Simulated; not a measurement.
Single-point calculation, with input and output: GeSi (charge −0.5)

- system: GeSi (P6₃mc, 4 atoms in the cell, total charge −0.5)
- method: DFT r2SCAN, scalar-relativistic, plane waves, PAW, no spin polarisation

The structure derives from a Materials Project entry. Figures and captions count atoms from 1; the log counts them from 0 in places.

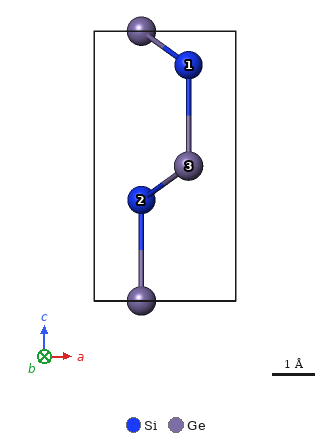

*The input geometry (ball-and-stick view of the cell of the calculation, along the b axis; atoms are numbered from 1 in the order of the input).*

Input
```yaml
crystal:
  lattice:
    - [3.9044512986, 0.0, 0.0]
    - [-1.9522256493, 3.3813540124, 0.0]
    - [0.0, 0.0, 6.450783]
  atoms:
    - { symbol: Si, position: [0.66666667, 0.33333333, 0.874607] }
    - { symbol: Si, position: [0.33333333, 0.66666667, 0.374607] }
    - { symbol: Ge, position: [0.66666667, 0.33333333, 0.500392] }
    - { symbol: Ge, position: [0.33333333, 0.66666667, 0.000392] }
total_charge: -0.5
basis:
  ecutwfc: 500
  fft_grid_basis: typed
kpoints:
  mp_grid: { grid: [12, 12, 6] }
hamiltonian:
  xc: r2scan
scf:
  occupations: { method: gaussian, width: 0.05 }
output:
  forces: true
  stress: true
  eigenvalues: true
  bader: true
  write_density: true
  volumetric_format: npy
```

Machine: 2 threads of Intel Xeon @ 2.50GHz (Skylake/Cascade Lake), 32 GiB of memory available, shared host.

Command:
```bash
dft run input.yaml --threads 2 --pin off --max-ram 4096MiB --backend cpu --events-out ev --progress --plain --runs-dir out
```

Log
```
Engine: dft, x86_64-unknown-linux-gnu
Pseudopotentials: kind: paw
Pseudopotential: Si, paw, valence charge 4, recommended cutoff 500 eV (meta_gga), Si.paw
Pseudopotential: Ge, paw, valence charge 14, recommended cutoff 500 eV (meta_gga), Ge.paw
Functional definition: r2SCAN
  parameter k0 = 0.174
  parameter k1 = 0.065
  parameter a1 = 4.9479
  exchange = r2scan_x(k0 = k0, k1 = k1, a1 = a1)
  correlation = r2scan_c
Crystal: 4 atoms, lattice volume = 85.165 Å³
Basis set: ecut = 500 eV, 2153 PW (Γ), exchange–correlation on 120×120×192 points (64 copies of the dense FFT grid, shifted against one another)
Bands: 23, of which v1, the nominal top of the filled ones, is band 18 counted from 1 (17 counted from 0)
Symmetry: 12 space group operations
Space group: P63mc (ITA 186), of the structure as read, at distance tolerance 4.4e-5 Å
k-points: 76 of 864 (time reversal used)
Non-local potential: Si, projectors of the file, l = 0: 2, l = 1: 2, l = 2: 2
Non-local potential: Ge, projectors of the file, l = 0: 2, l = 1: 2, l = 2: 3, l = 3: 1
PAW form: soft (Blöchl's): semilocal exchange-correlation on the pseudo side does not see the compensation charge
PAW frozen core: Si, regenerated for the run's functional (the file was generated under x = pbe(κ = 0.804, μ = 0.2195149727645171), c = pbe(β = 0.06672455060314922))
PAW frozen core: Ge, regenerated for the run's functional (the file was generated under x = pbe(κ = 0.804, μ = 0.2195149727645171), c = pbe(β = 0.06672455060314922))
PAW one-centre angular grid: Si, 302 points (default); XC on 160 Gauss nodes
PAW one-centre angular grid: Ge, 590 points (default); XC on 160 Gauss nodes
Initial density: superposition of atomic densities (neutral atoms scaled as one to the charged cell's electrons: chi_scale 0, normalization atom), corrected by the library's trained network
Initial wavefunctions: pseudopotential atomic-orbital guess
Functional: x = r2scan, c = r2scan; τ floored in thin density (d = 2e-4 eV/Å³)
SCF iter   1: F=—  HF=-9880.029445 eV  |F-HF|=—  |Δ(HF+E_count)|=         —  Δρ=3.86e-2  dr2=1.10e0  dr2_τ=2.04e-2  ethr=1.77e-3  ⟨swp⟩=6.4  Hψ=8671  notcnv=0
preconditioner: auto → LDOS  [metal: Δε(μ)=0.034 eV  Ē_g=18.030 eV  σ=0.050 eV  W_gap=0.35  n_scr=22 (ndim 8)  ℏωp=24.3 eV  f_vac=0.013  D(μ)=1.80/eV (n_scr^D=10)  β→1.0]
SCF iter   2: F=—  HF=-9879.724651 eV  |F-HF|=—  |Δ(HF+E_count)|=   3.05e-1  Δρ=1.88e-2  dr2=1.83e-1  dr2_τ=9.52e-4  ethr=1.77e-3  ⟨swp⟩=3.0  Hψ=4335  notcnv=0  defer=43
preconditioner: auto → Kerker (q_TF=auto, 2.369 Å⁻¹)  [metal: Δε(μ)=0.005 eV  Ē_g=8.877 eV  σ=0.050 eV  W_gap=0.06  n_scr=22 (ndim 8)  ℏωp=16.3 eV  f_vac=0.007  D(μ)=2.08/eV (n_scr^D=22)  β→0.5]
SCF iter   3: F=—  HF=-9879.587165 eV  |F-HF|=—  |Δ(HF+E_count)|=   1.37e-1  Δρ=3.76e-3  dr2=1.99e-2  dr2_τ=1.42e-4  ethr=5.03e-4  ⟨swp⟩=3.0  Hψ=3626  notcnv=0  defer=43
SCF iter   4: F=—  HF=-9879.585475 eV  |F-HF|=—  |Δ(HF+E_count)|=   1.69e-3  Δρ=1.67e-3  dr2=3.96e-3  dr2_τ=1.86e-5  ethr=5.46e-5  ⟨swp⟩=2.0  Hψ=3233  notcnv=0  defer=43
SCF iter   5: F=—  HF=-9879.586268 eV  |F-HF|=—  |Δ(HF+E_count)|=   7.93e-4  Δρ=3.71e-4  dr2=2.25e-4  dr2_τ=1.01e-6  ethr=1.08e-5  ⟨swp⟩=3.0  Hψ=3136  notcnv=0  defer=43
SCF iter   6: F=—  HF=-9879.586315 eV  |F-HF|=—  |Δ(HF+E_count)|=   4.73e-5  Δρ=9.41e-5  dr2=1.30e-5  dr2_τ=2.99e-7  ethr=6.16e-7  ⟨swp⟩=2.0  Hψ=2342  notcnv=0  defer=43
SCF iter   7: F=—  HF=-9879.586320 eV  |F-HF|=—  |Δ(HF+E_count)|=   4.73e-6  Δρ=2.84e-5  dr2=1.01e-6  dr2_τ=5.48e-9  ethr=3.56e-8  ⟨swp⟩=2.0  Hψ=2363  notcnv=0  defer=43
SCF iter   8: F=-9879.586320 eV  HF=-9879.586320 eV  |F-HF|=2.42e-8  |Δ(HF+E_count)|=   3.29e-7  Δρ=6.46e-6  dr2=5.03e-8  dr2_τ=7.69e-10  ethr=2.74e-10  ⟨swp⟩=8.5  Hψ=7865  notcnv=0
SCF 1 converged in 8 iterations: F = -9879.586320 eV  dr2 = 5.03e-8
  greatest PAW one-centre occupation: 0.998 electrons in one spin orbital (limit 2), on the Ge atom at site 2 (counted from 0), in its partial waves of l = 2
```

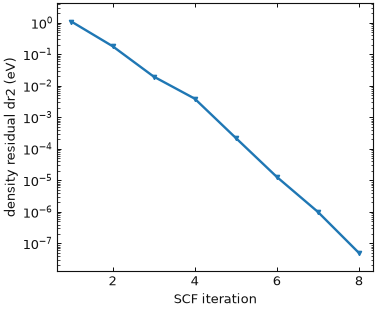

*Convergence of the self-consistent field: density residual dr2 against the SCF iteration.*

The residual falls at every step.

```
SCF converged after 8 iterations
Free energy (F): -9879.586320 eV
Harris-Foulkes:  -9879.586320 eV  (|F-HF|=2.42e-8)
Internal energy: -9879.583773 eV  (E = F + TS)
E sigma→0 (E₀):  -9879.585046 eV
Entropy (-TS):   -0.002547 eV (-0.637 meV/atom)
Fermi energy:    8.706365 eV
--- Per-component energies (eV) ---
  E_band       = -320.508169
  E_kinetic    = 309.197774
  E_local      = -5302.743349  (includes V_loc(G=0)·N_el)
  E_nonlocal   = 891.844761
  E_hartree    = 2334.151770
  E_xc         = -246.317377
  E_vxc        = -242.563817  (∫ρ·V_xc dr)
  E_paw        = -5107.324345  (= ΣΔE_a)
  E_vpaw       = -656.479087  (= ΣTr[D̂ρ^β])
  E_aug_tail   = 0.000038  (compensation charges beyond the density's cutoff)
  E_vtau       = 11.932765  (kinetic-family band-sum trace: ∫τ·v_τ [+ j·A + Jᵃ·Aᵃ] dr)
  E_ewald      = -2756.068646
  E_core_change = -2.324397  (= ΣΔE_core)
  E_smearing   = -0.002547  (= −TS)
  E_closure    = 0.000000  (closes the sum)
  E_deformation_potential = -6.717166  (in the stress; not in F)
  Σ components = -9879.586320   (vs F -9879.586320, Δ=0.00e0)
--- Forces (eV/Å), atoms counted from 1 ---
  atom   1  Si     0.00000000    -0.00000000    -0.03325643
  atom   2  Si    -0.00000000     0.00000000    -0.03325643
  atom   3  Ge     0.00000000    -0.00000000     0.03326957
  atom   4  Ge    -0.00000000     0.00000000     0.03326957
  max |Σ_I F_I| component: 2.63e-5 eV/Å
--- Stress (GPa, compression-positive) ---
       -0.439602       0.000000       0.000000
       -0.000000      -0.439602       0.000000
       -0.000000       0.000000      -1.948078
  P = ⅓ Tr σ = -0.9424 GPa (-9.424 kbar)
--- Band table (eV; the first three rows and the last of 76) ---
  k-point 0: bands = ["-17.6000", "-17.5999", "-17.5951", "-17.5951", "-17.5918", "-17.5918", "-17.5655", "-17.5655", "-17.5613", "-17.5613", "-5.7086", "-3.4383", "-0.2883", "5.8363", "5.8363", "7.1682", "7.5086", "7.5086", "8.2436", "9.4290", "9.6919", "9.6919", "10.4141"]
  k-point 1: bands = ["-17.5999", "-17.5999", "-17.5950", "-17.5950", "-17.5920", "-17.5920", "-17.5652", "-17.5652", "-17.5616", "-17.5616", "-5.6172", "-3.7429", "0.1978", "5.9129", "5.9129", "6.0905", "7.3227", "7.3227", "8.3365", "9.8691", "9.8691", "10.1413", "10.5538"]
  k-point 2: bands = ["-17.5999", "-17.5999", "-17.5944", "-17.5944", "-17.5927", "-17.5927", "-17.5644", "-17.5644", "-17.5623", "-17.5623", "-5.3461", "-4.3382", "1.3329", "4.4157", "6.1368", "6.1368", "6.9160", "6.9160", "8.6109", "9.6068", "10.2831", "10.2831", "11.3599"]
  k-point 75: bands = ["-17.5993", "-17.5993", "-17.5890", "-17.5890", "-17.5886", "-17.5886", "-17.5628", "-17.5628", "-17.5627", "-17.5627", "-2.3282", "-2.3282", "-0.5740", "-0.5740", "2.7913", "2.7913", "5.2740", "5.2740", "9.1361", "9.1361", "11.5253", "11.5253", "13.6856"]
--- Bader charges: 4 sites ---
  site symbol  charge [e]  shift [e]
     0     Si      0.2034     0.0012
     1     Si      0.2034     0.0012
     2     Ge     -0.4534     0.0012
     3     Ge     -0.4534     0.0012
  estimated error of the sums over rays = 6.4e-4 e
```

Results in brief

| quantity | value |
| --- | --- |
| outcome | converged |
| space group (tolerance 0.01 Å) | P6₃mc (186) |
| electrons treated | 36.500 |
| free energy | −9879.5863 eV |
| Fermi energy | 8.706 eV |
| gap on the k-point mesh | none (metallic) |
| pressure | −0.94 GPa |
| largest force (length of the vector) | 0.033 eV/Å |
| wall time | 44 s (CPU time 88 s) |
| peak memory | 0.61 GiB |
